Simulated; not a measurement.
# Work function of Ta(111): what the settings cost and change

Aim: the work function of Ta(111) across levels of theory at one geometry.

Main program and level: unnamed code; plane-wave DFT, PBE, built-in PAW, in the first sound run; inputs show where later runs differ.

**Measured values to reproduce.**

“Anisotropic work function of elemental crystals” (2019, arxiv:1902.07811) quotes from earlier work for Ta (clean (111) face, a compiled value): work function (clean (111) face, a compiled value) 3.5 eV.

## Step 1: Starting point

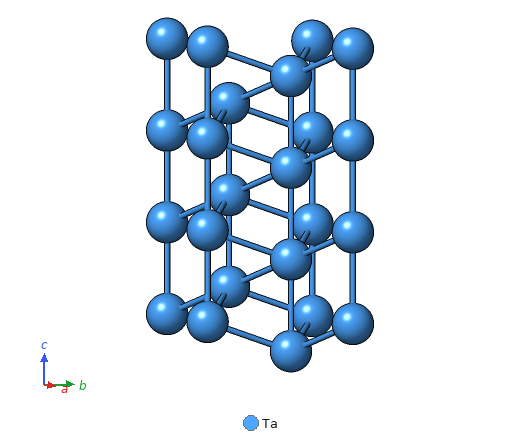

Start, viewed from the side, with the c axis up; tantalum blue. Some periodic images of atoms are drawn too.

The cell holds 11 atoms: 11 Ta. Cell: a = 4.681 Å, b = 4.681 Å, c = 27.555 Å, α = 90.0°, β = 90.0°, γ = 60.0°. Vacuum lies along c.

## Step 2: Slab, setting PBE, built-in PAW (420 eV)

A work function rests on the faint tail of the density, so the SCF threshold is tight. PBE on the default files comes first; the next runs keep the geometry and change functional or files, each at the cutoff that its files recommend; a relaxation and, for heavy metals, spin-orbit coupling close the ladder.

File input.yaml:

```yaml
crystal:
  lattice:
    - [4.6810468915, 0.0, 0.0]
    - [2.3405234457, 4.0539055243, 0.0]
    - [0.0, 0.0, 27.5551469551]
  atoms:
    - { symbol: Ta, position: [0.6666666667, 0.6666666667, 0.3266177464] }
    - { symbol: Ta, position: [0.0, 0.0, 0.3612941971] }
    - { symbol: Ta, position: [0.3333333333, 0.3333333333, 0.3959706478] }
    - { symbol: Ta, position: [0.6666666667, 0.6666666667, 0.4306470986] }
    - { symbol: Ta, position: [0.0, 0.0, 0.4653235493] }
    - { symbol: Ta, position: [0.3333333333, 0.3333333333, 0.5] }
    - { symbol: Ta, position: [0.6666666667, 0.6666666667, 0.5346764507] }
    - { symbol: Ta, position: [0.0, 0.0, 0.5693529014] }
    - { symbol: Ta, position: [0.3333333333, 0.3333333333, 0.6040293522] }
    - { symbol: Ta, position: [0.6666666667, 0.6666666667, 0.6387058029] }
    - { symbol: Ta, position: [0.0, 0.0, 0.6733822536] }
kpoints:
  mp_grid: { grid: [10, 10, 1] }
hamiltonian:
  xc: pbe
scf:
  occupations: { method: fermi_dirac, width: 0.1 }
  convergence: { dr2_threshold: 1.0e-09 }
efield:
  axis: 3
  dipole_correction: true
  ramp_position: 0.97
  ramp_width: 0.06
output:
  write_potential: true
  write_density: true
  volumetric_format: npy
  elf: true
```

Command:

```bash
dft run input.yaml --threads 4 --pin off --max-ram 6144MiB --backend cpu --events-out ev --progress --plain --runs-dir out
```

Numbers of over 12 decimals in the logs are rounded to 6 here.

What it wrote:

```text
Engine: dft, aarch64-unknown-linux-gnu
Pseudopotentials: kind: paw
Pseudopotential: Ta, paw, valence charge 13, recommended cutoff 420 eV (normal), Ta.paw
Functional definition: PBE
  parameter kappa = 0.804
  parameter beta = 0.066725
  exchange = pbe_x(kappa = kappa, mu = beta*pi^2/3)
  correlation = pbe_c(beta = beta)
Crystal: 11 atoms, lattice volume = 522.901 Å³
Basis set: ecut = 420 eV, 10215 PW (Γ)
Bands: 86, of which v1, the nominal top of the filled ones, is band 72 counted from 1 (71 counted from 0)
Symmetry: 6 space group operations
k-points: 14 of 100 (time reversal used)
Non-local potential: Ta, projectors of the file, l = 0: 3, l = 1: 2, l = 2: 2, l = 3: 1
PAW form: soft (Blöchl's): semilocal exchange-correlation on the pseudo side does not see the compensation charge
PAW one-centre angular grid: Ta, 590 points (default); XC on 64 Gauss nodes
Initial density: superposition of atomic densities (neutral atoms: chi_scale 0, normalization atom), corrected by the library's trained network
Initial wavefunctions: pseudopotential atomic-orbital guess
Functional: x = pbe(κ = 0.804, μ = 0.219515), c = pbe(β = 0.066725)
SCF iter   1: F=—  HF=-109247.800659 eV  |F-HF|=—  |Δ(HF+E_count)|=         —  Δρ=4.50e-3  dr2=1.14e0  ethr=1.77e-3  p=0.000 e·Å  D=5.17e-14 V/Å  ΔV_dip=-0.00 eV  dr2_dipole=1.48e-7  V_vac-E_F(+/−)=3.94/3.94 eV  ⟨swp⟩=10.7  Hψ=6070  notcnv=0
efield: sawtooth ramp at fractional position 0.9700 (set: `efield.ramp_position`, or a place that a band, a saddle search or an elastic batch's reference lends), width 0.0600; the density the first Hamiltonian is built on has a dipole p = 0.000 e·Å; the dipole correction subtracts the counter field D = 5.17e-14 V/Å, which shifts the + side's vacuum level by -0.00 eV against the − side's; the planar-averaged density in the ramp window peaks in size at 1.3e-5 e/Å³
preconditioner: auto → LDOS  [metal: Δε(μ)=0.022 eV  Ē_g=3.458 eV  σ=0.100 eV  W_gap=0.05  n_scr=96 (ndim 8)  ℏωp=12.0 eV  f_vac=0.531  D(μ)=15.04/eV (n_scr^D=110)  β→1.0]
SCF iter   2: F=—  HF=-109247.752928 eV  |F-HF|=—  |Δ(HF+E_count)|=   4.77e-2  Δρ=1.56e-3  dr2=2.37e-2  ethr=7.96e-4  p=0.000 e·Å  D=1.06e-5 V/Å  ΔV_dip=-0.00 eV  dr2_dipole=3.11e-6  V_vac-E_F(+/−)=3.56/3.56 eV  ⟨swp⟩=3.1  Hψ=1589  notcnv=0
SCF iter   3: F=—  HF=-109247.755514 eV  |F-HF|=—  |Δ(HF+E_count)|=   2.59e-3  Δρ=5.82e-4  dr2=8.77e-3  ethr=1.66e-5  p=-0.000 e·Å  D=-1.31e-6 V/Å  ΔV_dip=0.00 eV  dr2_dipole=2.97e-9  V_vac-E_F(+/−)=3.56/3.56 eV  ⟨swp⟩=2.2  Hψ=1918  notcnv=0
SCF iter   4: F=—  HF=-109247.754928 eV  |F-HF|=—  |Δ(HF+E_count)|=   5.86e-4  Δρ=1.41e-4  dr2=2.07e-4  ethr=6.13e-6  p=-0.000 e·Å  D=-7.34e-6 V/Å  ΔV_dip=0.00 eV  dr2_dipole=1.98e-8  V_vac-E_F(+/−)=3.52/3.52 eV  ⟨swp⟩=2.1  Hψ=1620  notcnv=0
SCF iter   5: F=—  HF=-109247.754958 eV  |F-HF|=—  |Δ(HF+E_count)|=   3.00e-5  Δρ=5.07e-5  dr2=4.98e-5  ethr=1.45e-7  p=-0.000 e·Å  D=-1.85e-6 V/Å  ΔV_dip=0.00 eV  dr2_dipole=4.50e-9  V_vac-E_F(+/−)=3.51/3.51 eV  ⟨swp⟩=3.7  Hψ=2534  notcnv=0
SCF iter   6: F=—  HF=-109247.754977 eV  |F-HF|=—  |Δ(HF+E_count)|=   1.84e-5  Δρ=2.56e-5  dr2=7.76e-6  ethr=3.48e-8  p=-0.000 e·Å  D=-2.08e-6 V/Å  ΔV_dip=0.00 eV  dr2_dipole=4.04e-12  V_vac-E_F(+/−)=3.50/3.50 eV  ⟨swp⟩=2.0  Hψ=1639  notcnv=0
SCF iter   7: F=—  HF=-109247.755567 eV  |F-HF|=—  |Δ(HF+E_count)|=   5.90e-4  Δρ=4.66e-6  dr2=3.17e-7  ethr=5.43e-9  p=-0.000 e·Å  D=-1.30e-6 V/Å  ΔV_dip=0.00 eV  dr2_dipole=1.76e-10  V_vac-E_F(+/−)=3.50/3.50 eV  ⟨swp⟩=2.1  Hψ=1778  notcnv=0
SCF iter   8: F=—  HF=-109247.755567 eV  |F-HF|=—  |Δ(HF+E_count)|=   1.54e-7  Δρ=1.43e-6  dr2=1.86e-8  ethr=2.22e-10  p=-0.000 e·Å  D=-8.05e-7 V/Å  ΔV_dip=0.00 eV  dr2_dipole=3.55e-11  V_vac-E_F(+/−)=3.50/3.50 eV  ⟨swp⟩=2.8  Hψ=2205  notcnv=0
SCF iter   9: F=—  HF=-109247.755567 eV  |F-HF|=—  |Δ(HF+E_count)|=   1.19e-8  Δρ=3.36e-7  dr2=1.04e-9  ethr=1.30e-11  p=-0.000 e·Å  D=-9.00e-7 V/Å  ΔV_dip=0.00 eV  dr2_dipole=3.93e-12  V_vac-E_F(+/−)=3.50/3.50 eV  ⟨swp⟩=2.7  Hψ=2298  notcnv=0
SCF iter  10: F=-109247.755567 eV  HF=-109247.755567 eV  |F-HF|=2.33e-10  |Δ(HF+E_count)|=  6.69e-10  Δρ=1.19e-7  dr2=1.62e-10  ethr=1.00e-12  p=-0.000 e·Å  D=-7.65e-7 V/Å  ΔV_dip=0.00 eV  dr2_dipole=2.31e-12  V_vac-E_F(+/−)=3.50/3.50 eV  ⟨swp⟩=8.2  Hψ=3202  notcnv=0
SCF 1 converged in 10 iterations: F = -109247.755567 eV  dr2 = 1.62e-10
  greatest PAW one-centre occupation: 1.000 electrons in one spin orbital (limit 2), on the Ta atom at site 9 (counted from 0), in its partial waves of l = 0
WARN: The output density's exchange-correlation potential varies sharply where the density is thin. Do not read a vacuum level from v_tot or v_xc, or from such a field of the output density. On a cell that repeats whose density bears no net charge and no dipole along the vacuum's axis use v_es (v_loc + v_h of the components); under efield.dipole_correction with no amplitude use v_es + v_field, which holds any externa [...]
SCF converged after 10 iterations
Free energy (F): -109247.755567 eV
Harris-Foulkes:  -109247.755567 eV  (|F-HF|=2.33e-10)
Internal energy: -109247.235001 eV  (E = F + TS)
E sigma→0 (E₀):  -109247.495284 eV
Entropy (-TS):   -0.520566 eV (-47.324 meV/atom)
Fermi energy:    5.012447 eV
Dipole field:    D = -0.000002 V/Å  (p = -0.000006 e·Å, saw-weighted, corrected)
Work function:   Φ+ = 3.5000 eV   Φ− = 3.4999 eV
Levels:          The Fermi level and band energies are counted from a zero that moves with the ramp; work functions are not
--- Per-component energies (eV) ---
  E_band       = -3104.338034
  E_kinetic    = 4005.051403
  E_local      = -176917.681223  (includes V_loc(G=0)·N_el)
  E_nonlocal   = 163.511010
  E_hartree    = 86555.988475
  E_xc         = -2390.863895
  E_vxc        = -2228.244333  (∫ρ·V_xc dr)
  E_paw        = -92360.565962  (= ΣΔE_a)
  E_vpaw       = -1238.951421  (= ΣTr[D̂ρ^β])
  E_aug_tail   = 0.001572  (compensation charges beyond the density's cutoff)
  E_efield     = 0.000000  (sawtooth field / dipole correction)
  E_vefield    = 0.000000  (∫n·V_field dr)
  E_ewald      = 71697.323618
  E_smearing   = -0.520566  (= −TS)
  E_closure    = -0.000000  (closes the sum)
  Σ components = -109247.755567   (vs F -109247.755567, Δ=0.00e0)
--- Band table (eV; the first three rows and the last of 14) ---
  k-point 0: bands = [... 68 lower, 4.3920, 4.6015, 4.6015, 4.9037, 4.9037, 5.0305, 5.2163, 5.4603, ... 10 higher]
  k-point 1: bands = [... 68 lower, 4.4879, 4.6823, 4.7085, 4.9395, 4.9865, 5.1407, 5.2794, 5.4421, ... 10 higher]
  k-point 2: bands = [... 68 lower, 4.7880, 4.7956, 4.8622, 5.1205, 5.1427, 5.3427, 5.4123, 5.4401, ... 10 higher]
  k-point 13: bands = [... 68 lower, 4.6074, 4.7044, 4.7578, 4.8868, 4.9016, 4.9841, 5.1206, 5.2694, ... 10 higher]
```

Wall time 75 s (4 threads of Arm Neoverse N1, shared host); peak memory 1.4 GiB.

This step gave:

```
energy at zero smearing   : -109247.4953 eV
work function, upper face : 3.500 eV
```

Running mean over 0.9555 Å of the planar mean; the ramp of the sawtooth is left out. Table of electron's electrostatic potential energy less the Fermi level by z:

```tsv
z (Å)	electron's electrostatic potential energy less the Fermi level (eV)
4	3.50
5	3.50
6	3.46
7	3.17
8	0.485
9	-7.73
10	-10.0
11	-10.1
12	-10.00
13	-9.99
14	-9.99
15	-9.98
16	-10.0
17	-10.0
18	-9.77
19	-4.09
20	2.36
21	3.38
22	3.49
23	3.50
24	3.50
```

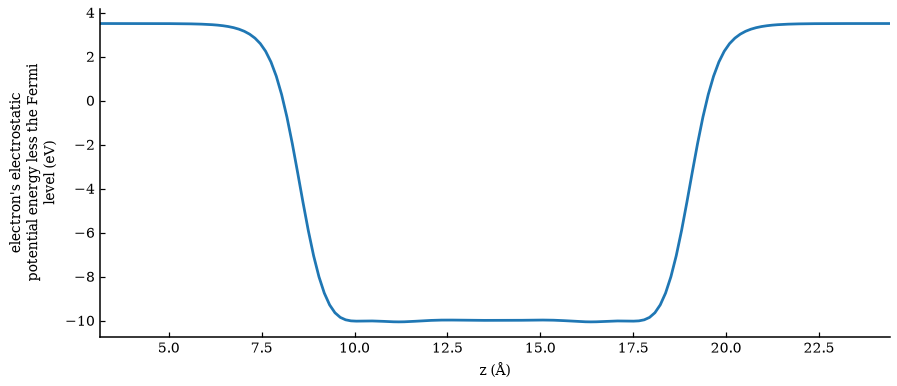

Electron's electrostatic potential energy less the Fermi level against z.

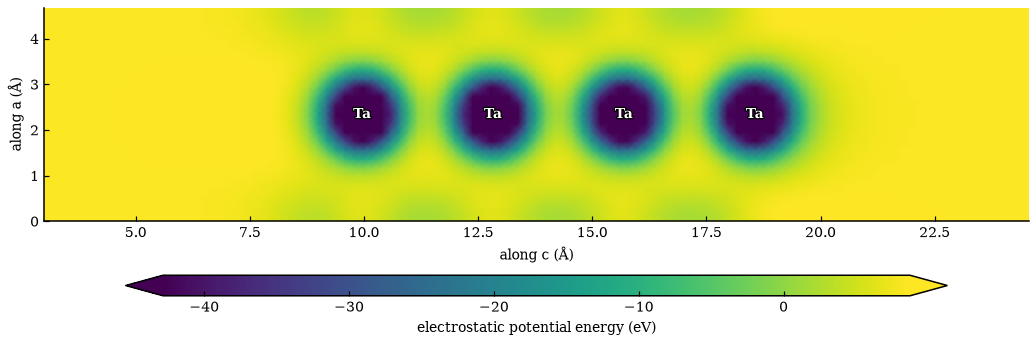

Electrostatic potential energy in the ca plane at fractional y = 0.000, with atoms of Ta within 0.2 Å of it. With pseudopotentials it is smooth inside the atoms' cores, unlike the true potential. The map starts off the cell's origin, so that atoms lie inside it. The far vacuum is left out of the map.

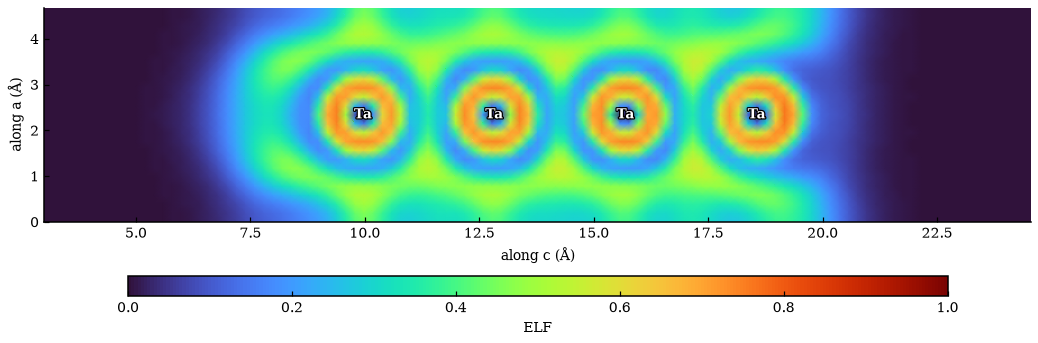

ELF in the ca plane at fractional y = 0.000, with atoms of Ta within 0.2 Å of it. It is the smooth field of the valence electrons, not physical close to the nuclei. The map starts off the cell's origin, so that atoms lie inside it. The far vacuum is left out of the map.

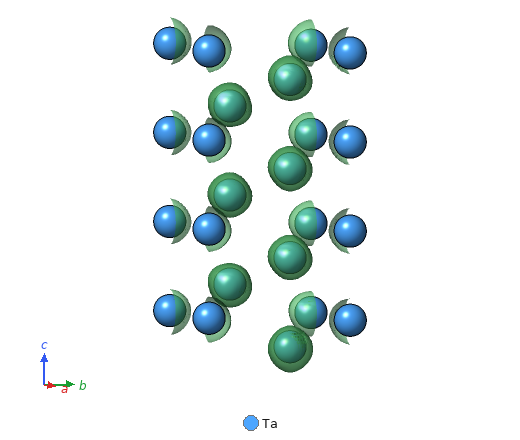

Surface of ELF = 0.68.

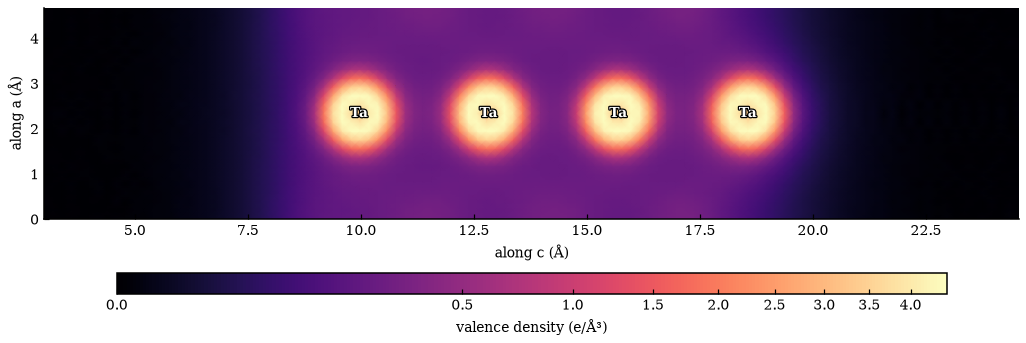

Valence density in the ca plane at fractional y = 0.000, with atoms of Ta within 0.2 Å of it. It is the smooth field of the valence electrons, not physical close to the nuclei. The map starts off the cell's origin, so that atoms lie inside it. The colour scale is stretched toward low values. The far vacuum is left out of the map.

The work function is 3.500 eV.

## Step 3: Slab

This step: plane-wave DFT, LDA, built-in PAW.

Changes to input.yaml since step 2:

```diff
@@ -20,3 +20,3 @@
 hamiltonian:
-  xc: pbe
+  xc: lda
 scf:
@@ -33,2 +33 @@
   volumetric_format: npy
-  elf: true
```

What it wrote:

```text
[...]
Crystal: 11 atoms, lattice volume = 522.901 Å³
Basis set: ecut = 420 eV, 10215 PW (Γ)
Bands: 86, of which v1, the nominal top of the filled ones, is band 72 counted from 1 (71 counted from 0)
Symmetry: 6 space group operations
k-points: 14 of 100 (time reversal used)
[...]
k-point 0: bands = [... 68 lower, 4.0929, 4.3033, 4.3033, 4.5806, 4.5806, 4.7192, 4.8990, 5.1137, ... 10 higher]
  k-point 1: bands = [... 68 lower, 4.1827, 4.3848, 4.4148, 4.6233, 4.6645, 4.8353, 4.9624, 5.0977, ... 10 higher]
  k-point 2: bands = [... 68 lower, 4.4858, 4.5190, 4.5561, 4.8013, 4.8579, 5.0351, 5.0768, 5.1394, ... 10 higher]
  k-point 13: bands = [... 68 lower, 4.3097, 4.4023, 4.4690, 4.5923, 4.6030, 4.7122, 4.8209, 4.9781, ... 10 higher]
[key lines of the parts left out:]
SCF converged after 10 iterations
Free energy (F): -106500.214232 eV
Fermi energy:    4.711988 eV
Dipole field:    D = -0.000000 V/Å  (p = -0.000001 e·Å, saw-weighted, corrected)
Work function:   Φ+ = 3.7743 eV   Φ− = 3.7742 eV
```

It took 70 s on 4 threads; peak memory 1.4 GiB.

The work function is 3.774 eV, +0.274 eV from the run “PBE, built-in PAW (420 eV)”, at 0.96 times its CPU time.

## Step 4: Slab

This step: plane-wave DFT, PBEsol, built-in PAW.

Changes to input.yaml since step 3:

```diff
@@ -20,3 +20,3 @@
 hamiltonian:
-  xc: lda
+  xc: pbesol
 scf:
```

What it wrote:

```text
[...]
Crystal: 11 atoms, lattice volume = 522.901 Å³
Basis set: ecut = 420 eV, 10215 PW (Γ)
Bands: 86, of which v1, the nominal top of the filled ones, is band 72 counted from 1 (71 counted from 0)
Symmetry: 6 space group operations
k-points: 14 of 100 (time reversal used)
[...]
k-point 0: bands = [... 68 lower, 4.2781, 4.4879, 4.4879, 4.7860, 4.7860, 4.9271, 5.1146, 5.3378, ... 10 higher]
  k-point 1: bands = [... 68 lower, 4.3724, 4.5687, 4.5960, 4.8229, 4.8690, 5.0379, 5.1764, 5.3201, ... 10 higher]
  k-point 2: bands = [... 68 lower, 4.6740, 4.6863, 4.7475, 5.0045, 5.0322, 5.2364, 5.2919, 5.3355, ... 10 higher]
  k-point 13: bands = [... 68 lower, 4.4947, 4.5909, 4.6450, 4.7730, 4.7873, 4.8745, 5.0060, 5.1553, ... 10 higher]
[key lines of the parts left out:]
SCF converged after 10 iterations
Free energy (F): -107863.554163 eV
Fermi energy:    4.899129 eV
Dipole field:    D = -0.000003 V/Å  (p = -0.000009 e·Å, saw-weighted, corrected)
Work function:   Φ+ = 3.5746 eV   Φ− = 3.5745 eV
```

The job ended after 69 s (4 threads; peak memory 1.5 GiB; 3.5 min of CPU time).

The work function is 3.575 eV, +0.075 eV from the run “PBE, built-in PAW (420 eV)”, at 0.97 times its CPU time.

## Step 5: Run

This step: plane-wave DFT, RPBE, built-in PAW.

Changes to input.yaml since step 4:

```diff
@@ -20,3 +20,3 @@
 hamiltonian:
-  xc: pbesol
+  xc: rpbe
 scf:
```

What it wrote:

```text
[...]
Crystal: 11 atoms, lattice volume = 522.901 Å³
Basis set: ecut = 420 eV, 10215 PW (Γ)
Bands: 86, of which v1, the nominal top of the filled ones, is band 72 counted from 1 (71 counted from 0)
Symmetry: 6 space group operations
k-points: 14 of 100 (time reversal used)
[...]
k-point 0: bands = [... 68 lower, 4.5151, 4.7238, 4.7238, 5.0330, 5.0330, 5.1689, 5.3547, 5.5969, ... 10 higher]
  k-point 1: bands = [... 68 lower, 4.6128, 4.8051, 4.8293, 5.0669, 5.1155, 5.2755, 5.4165, 5.5781, ... 10 higher]
  k-point 2: bands = [... 68 lower, 4.9073, 4.9170, 4.9863, 5.2500, 5.2611, 5.4726, 5.5456, 5.5702, ... 10 higher]
  k-point 13: bands = [... 68 lower, 4.7302, 4.8289, 4.8774, 5.0084, 5.0252, 5.0974, 5.2435, 5.3905, ... 10 higher]
[key lines of the parts left out:]
SCF converged after 10 iterations
Free energy (F): -109386.252546 eV
Fermi energy:    5.135976 eV
Dipole field:    D = 0.000001 V/Å  (p = 0.000002 e·Å, saw-weighted, corrected)
Work function:   Φ+ = 3.3541 eV   Φ− = 3.3542 eV
```

It took 69 s on 4 threads; peak memory 1.4 GiB; 3.5 min of CPU time.

The work function is 3.354 eV, -0.146 eV from the run “PBE, built-in PAW (420 eV)”, at 0.96 times its CPU time.

## Step 6: Slab

This step: plane-wave DFT, r2SCAN, built-in PAW.

Changes to input.yaml since step 5:

```diff
@@ -20,3 +20,3 @@
 hamiltonian:
-  xc: rpbe
+  xc: r2scan
 scf:
```

What it wrote:

```text
[...]
Crystal: 11 atoms, lattice volume = 522.901 Å³
Basis set: ecut = 500 eV, 13367 PW (Γ), exchange–correlation on 144×144×864 points (64 copies of the dense FFT grid, shifted against one another)
Bands: 86, of which v1, the nominal top of the filled ones, is band 72 counted from 1 (71 counted from 0)
Symmetry: 6 space group operations
[...]
k-point 0: bands = [... 68 lower, 4.3258, 4.5434, 4.5434, 4.8806, 4.8806, 5.0635, 5.2625, 5.5019, ... 10 higher]
  k-point 1: bands = [... 68 lower, 4.4355, 4.6296, 4.6486, 4.9109, 4.9655, 5.1596, 5.3220, 5.4800, ... 10 higher]
  k-point 2: bands = [... 68 lower, 4.7051, 4.7518, 4.8229, 5.0863, 5.1108, 5.3383, 5.4368, 5.4577, ... 10 higher]
  k-point 13: bands = [... 68 lower, 4.5555, 4.6510, 4.6959, 4.8355, 4.8594, 4.9053, 5.0889, 5.2405, ... 10 higher]
[key lines of the parts left out:]
SCF converged after 12 iterations
Free energy (F): -109379.772109 eV
Fermi energy:    4.972804 eV
Dipole field:    D = 0.000000 V/Å  (p = 0.000000 e·Å, saw-weighted, corrected)
Work function:   Φ+ = 3.4567 eV   Φ− = 3.4567 eV
```

Run time: 2.5 min. Hardware: 4 threads; peak memory 2.5 GiB; 7.9 min of CPU time.

The work function is 3.457 eV, -0.043 eV from the run “PBE, built-in PAW (420 eV)”, at 2.2 times its CPU time.

## Step 7: Run

This step: plane-wave DFT, PBE, JTH PAW.

Changes to input.yaml since step 6:

```diff
@@ -20,3 +20,4 @@
 hamiltonian:
-  xc: r2scan
+  xc: pbe
+  pseudopotentials: { kind: paw, source: jth }
 scf:
```

What it wrote:

```text
[...]
k-point 0: bands = [... 68 lower, 4.2620, 4.4719, 4.4719, 4.7767, 4.7767, 4.8959, 5.0829, 5.3353, ... 10 higher]
  k-point 1: bands = [... 68 lower, 4.3574, 4.5516, 4.5785, 4.8119, 4.8591, 5.0069, 5.1464, 5.3167, ... 10 higher]
  k-point 2: bands = [... 68 lower, 4.6566, 4.6628, 4.7331, 4.9917, 5.0121, 5.2109, 5.2855, 5.3075, ... 10 higher]
  k-point 13: bands = [... 68 lower, 4.4764, 4.5736, 4.6259, 4.7548, 4.7703, 4.8512, 4.9897, 5.1367, ... 10 higher]
[key lines of the parts left out:]
SCF converged after 14 iterations
Free energy (F): -108816.552761 eV
Fermi energy:    4.881545 eV
Dipole field:    D = 0.000000 V/Å  (p = 0.000000 e·Å, saw-weighted, corrected)
Work function:   Φ+ = 3.5023 eV   Φ− = 3.5023 eV
```

Wall time 8.2 min (4 threads); peak memory 5 GiB; 25 min of CPU time.

The work function is 3.502 eV, +0.002 eV from the run “PBE, built-in PAW (420 eV)”, at 6.9 times its CPU time.

[end of part 1 of 2]

[Logs are printed without paths, hosts, clocks, repeated set-up lines and the standing remarks that a program may print on its own settings, such as how far it seeks lower states.]

[Hosts, paths, dates, database ids (printed as entryN), source tags and the programs' standing remarks are cut or masked in the printed files.]

[Maps of the electrostatic potential energy from the program leave out the sawtooth potential of an applied field or a dipole correction, so their vacuum need not be flat; planar profiles and work functions include it.]
